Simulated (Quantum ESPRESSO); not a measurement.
# The valence band of RbClO3 as photoemission sees it, part 3 of 15

Wanted: projected DOS of RbClO3, weighted into photoemission and X-ray emission spectra, at several levels of theory.

Quantum ESPRESSO 7.5; DFT, PBEsol, plane waves, ultrasoft GBRV pseudopotentials, scalar-relativistic (the session's first sound run).

So far. Step 2 (The base run: self-consistent run): At this level the gap is 5.37 eV on the k-mesh of the self-consistent run, which can miss the band edges.

## 4. Projected DOS and spectra

projwfc.x splits the states by atom and shell, which the spectra need, since each shell has its own cross section.

Input file projwfc.in:

```
&projwfc
  prefix = 'pes'
  outdir = './tmp'
  filpdos = 'pes'
  ngauss = 0
  degauss = 0.00735
  DeltaE = 0.05
  Emin = -24.01
  Emax = 15.99
/
```

The run is started by

```console
$ OMP_NUM_THREADS=1 mpirun -n 4 projwfc.x -nk 4 -in projwfc.in > projwfc.out
```

Output:

```text
[banner, memory and clock lines left out]
Program PROJWFC v.7.5 starts

          URL

     ./tmp/pes.save/

     IMPORTANT: XC functional enforced from input :
     Exchange-correlation= PBESOL
                           (   1   4  10   8   0   0   0)
     Any further DFT definition will be discarded
     Please, verify this is what you really want

     G-vector sticks info

     Check: negative core charge=   -0.000002

     negative rho (up, down):  7.588E-02 0.000E+00

     Gaussian broadening (read from input): ngauss,degauss=   0    0.007350

     Calling projwave ....

  Problem Sizes
  natomwfc =           26
  nbnd     =           31
  nkstot   =          116
  npwx     =         2567
  nkb      =           75

     Atomic states used for projection
     (read from pseudopotential files):

     state #   1: atom   1 (Rb ), wfc  1 (l=0 m= 1)
     state #   2: atom   1 (Rb ), wfc  2 (l=1 m= 1)
     state #   3: atom   1 (Rb ), wfc  2 (l=1 m= 2)
     state #   4: atom   1 (Rb ), wfc  2 (l=1 m= 3)
     state #   5: atom   1 (Rb ), wfc  3 (l=0 m= 1)
     state #   6: atom   1 (Rb ), wfc  4 (l=2 m= 1)
     state #   7: atom   1 (Rb ), wfc  4 (l=2 m= 2)
     state #   8: atom   1 (Rb ), wfc  4 (l=2 m= 3)
     state #   9: atom   1 (Rb ), wfc  4 (l=2 m= 4)
     state #  10: atom   1 (Rb ), wfc  4 (l=2 m= 5)
     state #  11: atom   2 (Cl ), wfc  1 (l=0 m= 1)
     state #  12: atom   2 (Cl ), wfc  2 (l=1 m= 1)
     state #  13: atom   2 (Cl ), wfc  2 (l=1 m= 2)
     state #  14: atom   2 (Cl ), wfc  2 (l=1 m= 3)
     state #  15: atom   3 (O  ), wfc  1 (l=0 m= 1)
     state #  16: atom   3 (O  ), wfc  2 (l=1 m= 1)
     state #  17: atom   3 (O  ), wfc  2 (l=1 m= 2)
     state #  18: atom   3 (O  ), wfc  2 (l=1 m= 3)
     state #  19: atom   4 (O  ), wfc  1 (l=0 m= 1)
     state #  20: atom   4 (O  ), wfc  2 (l=1 m= 1)
     state #  21: atom   4 (O  ), wfc  2 (l=1 m= 2)
     state #  22: atom   4 (O  ), wfc  2 (l=1 m= 3)
     state #  23: atom   5 (O  ), wfc  1 (l=0 m= 1)
     state #  24: atom   5 (O  ), wfc  2 (l=1 m= 1)
     state #  25: atom   5 (O  ), wfc  2 (l=1 m= 2)
     state #  26: atom   5 (O  ), wfc  2 (l=1 m= 3)

 k =   0.0000000000  0.0000000000  0.0000000000
==== e(   1) =   -21.55669 eV ====
     psi = 0.343*[#  11]+0.114*[#   1]+0.111*[#   5]+0.095*[#  15]+0.095*[#  19]
          +0.095*[#  23]+0.034*[#  22]+0.026*[#  17]+0.026*[#  25]+0.025*[#  12]
          +0.009*[#  18]+0.009*[#  26]+0.004*[#  16]+0.004*[#  20]+0.004*[#  24]

    |psi|^2 = 0.994
==== e(   2) =   -21.04452 eV ====
     psi = 0.868*[#   1]+0.060*[#  11]+0.014*[#  15]+0.014*[#  19]+0.014*[#  23]
          +0.007*[#  22]+0.006*[#  17]+0.006*[#  25]+0.003*[#  12]+0.002*[#  18]
          +0.002*[#  26]
    |psi|^2 = 0.999
==== e(   3) =   -16.08639 eV ====
     psi = 0.222*[#  15]+0.222*[#  19]+0.222*[#  23]+0.120*[#  13]+0.120*[#  14]
          +0.015*[#  22]+0.011*[#  17]+0.011*[#  25]+0.006*[#   7]+0.006*[#   8]
          +0.005*[#  18]+0.005*[#  26]+0.004*[#   9]+0.004*[#  10]+0.004*[#  16]
          +0.004*[#  20]+0.004*[#  24]+0.001*[#  21]
    |psi|^2 = 0.985
==== e(   4) =   -16.08639 eV ====
     psi = 0.222*[#  15]+0.222*[#  19]+0.222*[#  23]+0.120*[#  13]+0.120*[#  14]
          +0.015*[#  22]+0.011*[#  17]+0.011*[#  25]+0.006*[#   7]+0.006*[#   8]
          +0.005*[#  18]+0.005*[#  26]+0.004*[#   9]+0.004*[#  10]+0.004*[#  16]
          +0.004*[#  20]+0.004*[#  24]+0.001*[#  21]
    |psi|^2 = 0.985
==== e(   5) =    -7.15431 eV ====
     psi = 0.271*[#  11]+0.145*[#  15]+0.145*[#  19]+0.145*[#  23]+0.070*[#  12]
          +0.042*[#  22]+0.041*[#   5]+0.031*[#  17]+0.031*[#  25]+0.018*[#  16]
          +0.018*[#  20]+0.018*[#  24]+0.010*[#  18]+0.010*[#  26]+0.002*[#   1]
          +0.001*[#   2]
    |psi|^2 = 0.998
==== e(   6) =    -5.27613 eV ====
     psi = 0.893*[#   2]+0.050*[#  12]+0.009*[#  22]+0.008*[#  16]+0.008*[#  20]
          +0.008*[#  24]+0.006*[#  17]+0.006*[#  25]+0.003*[#  11]+0.003*[#   5]
          +0.002*[#  18]+0.002*[#  26]
    |psi|^2 = 0.999
==== e(   7) =    -5.22363 eV ====
     psi = 0.478*[#   3]+0.478*[#   4]+0.008*[#  21]+0.006*[#  18]+0.006*[#  26]
          +0.003*[#  13]+0.003*[#  14]+0.002*[#  15]+0.002*[#  17]+0.002*[#  19]
          +0.002*[#  23]+0.002*[#  25]+0.002*[#  16]+0.002*[#  20]+0.002*[#  24]

    |psi|^2 = 1.000
==== e(   8) =    -5.22363 eV ====
     psi = 0.478*[#   3]+0.478*[#   4]+0.008*[#  21]+0.006*[#  18]+0.006*[#  26]
          +0.003*[#  13]+0.003*[#  14]+0.002*[#  15]+0.002*[#  17]+0.002*[#  19]
          +0.002*[#  23]+0.002*[#  25]+0.002*[#  16]+0.002*[#  20]+0.002*[#  24]

    |psi|^2 = 1.000
==== e(   9) =    -4.00073 eV ====
     psi = 0.481*[#  12]+0.103*[#   2]+0.071*[#  22]+0.053*[#   5]+0.053*[#  17]
          +0.053*[#  25]+0.031*[#  16]+0.031*[#  20]+0.031*[#  24]+0.018*[#  18]
          +0.018*[#  26]+0.014*[#  11]+0.010*[#  15]+0.010*[#  19]+0.010*[#  23]
          +0.001*[#   1]
    |psi|^2 = 0.988
==== e(  10) =    -3.74085 eV ====
     psi = 0.112*[#  13]+0.112*[#  14]+0.099*[#  22]+0.082*[#  17]+0.082*[#  25]
[...]
|psi|^2 = 0.989
==== e(  11) =    -3.74085 eV ====
     psi = 0.112*[#  13]+0.112*[#  14]+0.099*[#  22]+0.082*[#  17]+0.082*[#  25]
[...]
|psi|^2 = 0.989
==== e(  12) =     0.51510 eV ====
     psi = 0.204*[#  21]+0.154*[#  18]+0.154*[#  26]+0.104*[#  16]+0.104*[#  20]
[...]
+0.004*[#  22]+0.004*[#   3]+0.004*[#   4]
    |psi|^2 = 0.955
==== e(  13) =     0.51510 eV ====
     psi = 0.204*[#  21]+0.154*[#  18]+0.154*[#  26]+0.104*[#  16]+0.104*[#  20]
[...]
+0.004*[#  22]+0.004*[#   3]+0.004*[#   4]
    |psi|^2 = 0.955
==== e(  14) =     1.53592 eV ====
     psi = 0.141*[#  22]+0.134*[#  16]+0.134*[#  20]+0.134*[#  24]+0.116*[#  17]
[...]
+0.006*[#  14]+0.005*[#   3]+0.005*[#   4]
    |psi|^2 = 0.971
==== e(  15) =     1.53592 eV ====
     psi = 0.141*[#  22]+0.134*[#  16]+0.134*[#  20]+0.134*[#  24]+0.116*[#  17]
[...]
+0.006*[#  14]+0.005*[#   3]+0.005*[#   4]
    |psi|^2 = 0.971
==== e(  16) =     2.51325 eV ====
     psi = 0.243*[#  16]+0.243*[#  20]+0.243*[#  24]+0.076*[#   5]+0.074*[#  12]
[...]
+0.001*[#   1]
    |psi|^2 = 0.956
[...]
+0.001*[#  26]
[...]
+0.018*[#  10]+0.010*[#   7]+0.010*[#   8]
[...]
+0.018*[#  10]+0.010*[#   7]+0.010*[#   8]
[...]
+0.005*[#  18]+0.005*[#  26]+0.004*[#  21]
[...]
+0.005*[#  18]+0.005*[#  26]+0.004*[#  21]
[...]
+0.001*[#  26]
[...]
+0.001*[#  26]
[...]
+0.002*[#  13]+0.002*[#  14]+0.002*[#  18]+0.002*[#  26]
[...]
+0.002*[#  13]+0.002*[#  14]+0.002*[#  18]+0.002*[#  26]
[...]
k =   0.0000000000 -0.0843263377  0.0544342529
[...]
+0.002*[#  26]
[...]
+0.004*[#  20]+0.004*[#  24]+0.001*[#   5]+0.001*[#  21]
[...]
+0.004*[#  20]+0.004*[#  24]+0.001*[#  21]
[...]
+0.002*[#   4]+0.002*[#   1]+0.002*[#   2]
[...]
+0.001*[#  10]+0.001*[#  15]+0.001*[#  19]+0.001*[#  23]
[...]
+0.005*[#  10]+0.003*[#  11]
[...]
+0.004*[#  10]+0.004*[#   3]+0.004*[#   4]+0.002*[#   5]
[...]
+0.004*[#  22]+0.004*[#   3]+0.004*[#   4]
[...]
+0.001*[#   8]
[...]
+0.001*[#   9]+0.001*[#  10]
[...]
+0.002*[#   2]
[...]
+0.002*[#  26]+0.001*[#  21]
[...]
+0.019*[#  23]+0.014*[#   7]+0.014*[#   8]+0.006*[#   5]
[...]
+0.019*[#  23]+0.015*[#   7]+0.015*[#   8]
[...]
+0.006*[#  18]+0.006*[#  26]+0.005*[#  21]
[...]
+0.001*[#  19]+0.001*[#  23]
[...]
+0.001*[#  21]+0.001*[#  26]+0.001*[#  17]
[...]
+0.002*[#  26]+0.001*[#  16]+0.001*[#  20]+0.001*[#  24]
[...]
+0.001*[#  24]
[...]
+0.002*[#  18]+0.002*[#  26]+0.001*[#  13]+0.001*[#  14]
[...]
+0.001*[#  14]
[...]
+0.001*[#  19]+0.001*[#  23]
[...]
k =   0.0000000000 -0.1686526754  0.1088685058
[...]
+0.004*[#  16]+0.004*[#  20]+0.004*[#  24]+0.001*[#  21]
[...]
+0.004*[#  10]+0.002*[#  15]+0.002*[#  19]+0.002*[#  23]
[...]
+0.001*[#  25]+0.001*[#  24]
[...]
+0.001*[#   9]+0.001*[#  10]
[...]
+0.004*[#   4]+0.003*[#   9]+0.003*[#  10]+0.002*[#   5]
[...]
+0.002*[#   8]+0.002*[#   6]
[...]
+0.002*[#  23]+0.001*[#   1]+0.001*[#   9]+0.001*[#  10]
[...]
+0.002*[#   9]+0.002*[#  10]
[...]
+0.002*[#  11]
[...]
+0.002*[#  23]
[...]
+0.002*[#  13]+0.002*[#  14]
[...]
+0.002*[#  24]
[...]
+0.002*[#  18]+0.002*[#  26]
[...]
k =   0.0000000000 -0.2529790131  0.1633027587
[...]
+0.001*[#   7]+0.001*[#   8]
[...]
+0.002*[#  10]
[...]
+0.002*[#  10]+0.002*[#   5]
[...]
+0.002*[#   3]+0.002*[#   4]
[...]
k =   0.0000000000 -0.3373053508  0.2177370116
[...]
k =  -0.0000000000  0.4216316885 -0.2721712645
[...]
k =  -0.0730287507 -0.0421631688  0.1088685058
[...]
k =  -0.0730287507 -0.1264895065  0.1633027587
[...]
k =  -0.0730287507 -0.2108158442  0.2177370116
[...]
+0.002*[#   5]
[...]
k =  -0.0730287507 -0.2951421819  0.2721712645
[...]
+0.008*[#  10]+0.004*[#  15]+0.004*
[... cut ...]
[...]
+0.002*[#  21]
[...]
+0.002*[#   4]
[...]
+0.001*[#   2]
[...]
+0.002*[#  14]
[...]
psi = 0.328*[#   7]+0.328*[#   8]+0.141*[#   9]+0.141*[#  10]
[...]
k =   0.5842300052  0.2529790131 -0.3266055175
[...]
+0.004*[#  16]+0.004*[#  20]+0.004*[#  24]
[...]
+0.003*[#   4]+0.002*[#   2]
[...]
+0.003*[#   8]+0.001*[#  13]+0.001*[#  14]
[...]
+0.010*[#   8]+0.007*[#  21]+0.002*[#   6]
[...]
+0.005*[#   7]+0.005*[#   8]
[...]
+0.001*[#  13]+0.001*[#  14]
[...]
+0.001*[#   8]+0.001*[#  11]
[...]
+0.001*[#  22]
[...]
+0.001*[#   7]+0.001*[#   8]
[...]
+0.007*[#  11]+0.006*[#   6]
[...]
+0.002*[#  20]+0.002*[#  24]+0.002*[#   2]
[...]
+0.002*[#   2]
[...]
+0.003*[#   2]+0.001*[#  15]+0.001*[#  19]+0.001*[#  23]
[...]
+0.002*[#  14]+0.001*[#  15]+0.001*[#  19]+0.001*[#  23]
[...]
+0.001*[#   6]+0.001*[#  17]+0.001*[#  25]
[...]
+0.002*[#   1]+0.002*[#  22]+0.001*[#  17]+0.001*[#  25]
[...]
+0.001*[#  20]+0.001*[#  24]
[...]
+0.002*[#   8]+0.001*[#  16]+0.001*[#  20]+0.001*[#  24]
[...]
k =   0.5842300052  0.1686526754 -0.2721712645
[...]
+0.006*[#  16]+0.006*[#  20]+0.006*[#  24]
[...]
+0.002*[#  10]
[...]
psi = 0.216*[#  15]+0.216*[#  19]+0.216*[#  23]+0.125*[#  13]+0.125*[#  14]
[...]
+0.004*[#  20]+0.004*[#  24]+0.002*[#   5]+0.001*[#  21]
    |psi|^2 = 0.989
==== e(   4) =   -16.15443 eV ====
     psi = 0.217*[#  15]+0.217*[#  19]+0.217*[#  23]+0.124*[#  13]+0.124*[#  14]
[...]
+0.004*[#  24]+0.003*[#   7]+0.003*[#   8]+0.001*[#  21]
    |psi|^2 = 0.987
==== e(   5) =    -7.66802 eV ====
     psi = 0.242*[#  11]+0.132*[#  15]+0.132*[#  19]+0.132*[#  23]+0.122*[#  12]
[...]
+0.004*[#   4]+0.002*[#   7]+0.002*[#   8]
    |psi|^2 = 0.998
==== e(   6) =    -5.39668 eV ====
     psi = 0.802*[#   2]+0.048*[#   3]+0.048*[#   4]+0.020*[#  12]+0.009*[#   7]
[...]
|psi|^2 = 0.999
==== e(   7) =    -5.36267 eV ====
     psi = 0.430*[#   3]+0.430*[#   4]+0.083*[#   2]+0.006*[#  21]+0.006*[#  18]
[...]
+0.001*[#  20]+0.001*[#  24]
    |psi|^2 = 0.999
==== e(   8) =    -5.25307 eV ====
     psi = 0.454*[#   3]+0.454*[#   4]+0.029*[#   2]+0.006*[#   5]+0.005*[#   7]
          +0.005*[#   8]+0.005*[#  22]+0.004*[#  17]+0.004*[#  25]+0.004*[#  18]
          +0.004*[#  26]+0.004*[#  21]+0.004*[#  15]+0.004*[#  19]+0.004*[#  23]
          +0.003*[#  11]+0.001*[#   6]+0.001*[#  13]+0.001*[#  14]
    |psi|^2 = 0.999
==== e(   9) =    -3.77374 eV ====
     psi = 0.266*[#  12]+0.094*[#  22]+0.073*[#  17]+0.073*[#  25]+0.041*[#  15]
          +0.041*[#  19]+0.041*[#  23]+0.037*[#  16]+0.037*[#  20]+0.037*[#  24]
          +0.031*[#  13]+0.031*[#  14]+0.030*[#  18]+0.030*[#  26]+0.021*[#   2]
          +0.017*[#   3]+0.017*[#   4]+0.017*[#   9]+0.017*[#  10]+0.011*[#   7]
          +0.011*[#   8]+0.009*[#  21]+0.003*[#   6]
    |psi|^2 = 0.988
==== e(  10) =    -3.27005 eV ====
     psi = 0.108*[#  22]+0.097*[#  13]+0.097*[#  14]+0.089*[#  17]+0.089*[#  25]
          +0.070*[#  15]+0.070*[#  19]+0.070*[#  23]+0.053*[#  18]+0.053*[#  26]
          +0.037*[#  12]+0.035*[#  21]+0.029*[#  16]+0.029*[#  20]+0.029*[#  24]
          +0.007*[#   9]+0.007*[#  10]+0.005*[#   2]+0.004*[#   7]+0.004*[#   8]
          +0.003*[#   3]+0.003*[#   4]+0.002*[#  11]+0.002*[#   6]
    |psi|^2 = 0.989
==== e(  11) =    -3.12635 eV ====
     psi = 0.103*[#
```

It took 2.3 s on 4 MPI ranks of AMD EPYC 9R14 (Zen 4), shared host.

This step gave:

```yaml
zero_of_energy: valence-band maximum
gap_from_the_dos_mesh: 5.37 eV
share_of_occupied_states_in_no_projected_shell: 0.0132 of the occupied states in the window
```

The DOS has structure finer than the step of the table below, so its rows give means over 2.5 eV, whole bins alone (the curve runs from -25.0 to 12.8 eV). Peaks (eV: height): total -19.26: 19.6, -8.36: 18.4, -2.96: 9.47, -1.56: 11.4; O 2p -6.36: 4.16, -2.96: 8.54, -1.56: 10.4, -0.56: 7.71; Rb 4p -8.36: 17.3; Cl 3p -19.26: 4.83, -7.06: 2.48, -6.36: 2.04, 5.94: 1.52; O 2s -24.56: 3.05, -19.26: 12.9, -10.66: 2.08, -6.36: 1.66.

* holds the states left over by the projection beside any projected weight of its own. The DOS by E, zero at the valence-band maximum; means over each step; 7 of 10 lines; values in states/eV/cell:

```
E (eV)  total    O 2p   Rb 4p   Cl 3p     O 2s    Cl 3s   Rb 5p*
 -22.5      0       0       0       0        0        0        0
 -20.0   1.60  0.0911  4.3e-4   0.395     1.06   7.4e-5        0
 -17.5      0       0       0       0        0        0        0
 -15.0      0       0       0       0        0        0        0
 -12.5      0       0       0       0        0        0        0
 -10.0  0.807   0.142  0.0225  0.0868    0.330    0.195  0.00178
  -7.5   4.63    1.11    2.29   0.671    0.400   0.0112   0.0522
  -5.0  0.168  0.0849       0  0.0401   0.0339   4.9e-4  0.00595
  -2.5   3.18    2.89       0  0.0344  0.00756  0.00303    0.144
   0.0   1.62    1.36       0   0.103  0.00220   0.0570   0.0397
   2.5      0       0       0       0        0        0        0
   5.0  0.910   0.275       0   0.344   0.0723  0.00837    0.104
   7.5   2.70   0.587       0   0.467    0.131    0.132    0.244
  10.0   3.57   0.228       0  0.0960   0.0428   0.0453    0.560
```

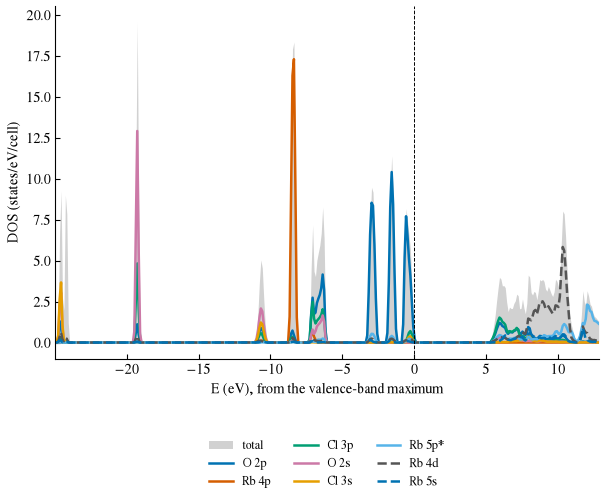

DOS, plotted against E.

This run's widths, added to any smearing of the DOS itself: Gaussian 0.3 eV, Lorentzian 0.2 eV plus 0.05 an eV of depth. Table of intensity by binding energy, zero at the valence-band maximum; values in % of the maximum within 13 eV:

```
binding energy (eV)  21.2 eV  150 eV  250 eV  1486.7 eV  8047.8 eV
                  0     30.5    32.0    31.4       4.75       2.95
                  2     31.7    32.0    28.9       2.57      0.923
                  4     5.47    6.29    6.44       1.37      0.977
                  6     23.9    33.9    40.7       10.2       5.93
                  8        -    29.8    56.8       52.5       51.9
                 10        -    13.5    20.4       10.5       9.40
                 12        -    3.76    5.52       2.59       2.32
                 14        -    1.56    2.30       1.06       1.00
                 16        -    2.16    3.17       1.23       1.09
                 18        -    9.66    14.1       4.54       3.05
                 20        -    21.2    30.9       9.85       6.49
                 22        -    4.39    6.78       3.70       5.89
                 24        -    19.1    31.6       24.7       49.8
```

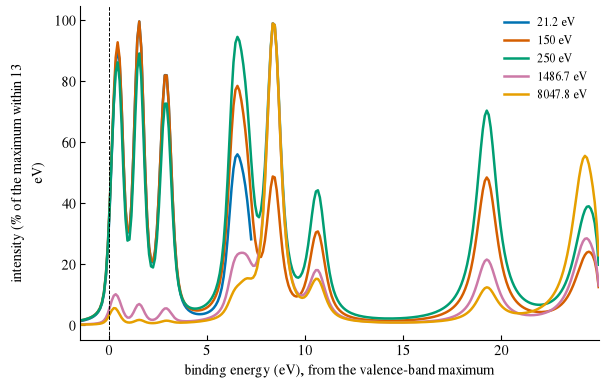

Intensity against binding energy.

[end of part 3 of 15]

[Logs are printed without paths, hosts, clocks, repeated set-up lines and the standing remarks that a program may print on its own settings, such as how far it seeks lower states.]

[Hosts, paths, dates, database ids (printed as entryN), source tags and the programs' standing remarks are cut or masked in the printed files.]

[Maps of the electrostatic potential energy from the unnamed code leave out the sawtooth potential of an applied field or a dipole correction, so their vacuum need not be flat; work functions include it.]

[Peak lists hold at most the 14 tallest peaks of each spectrum; further lines can be left out.]
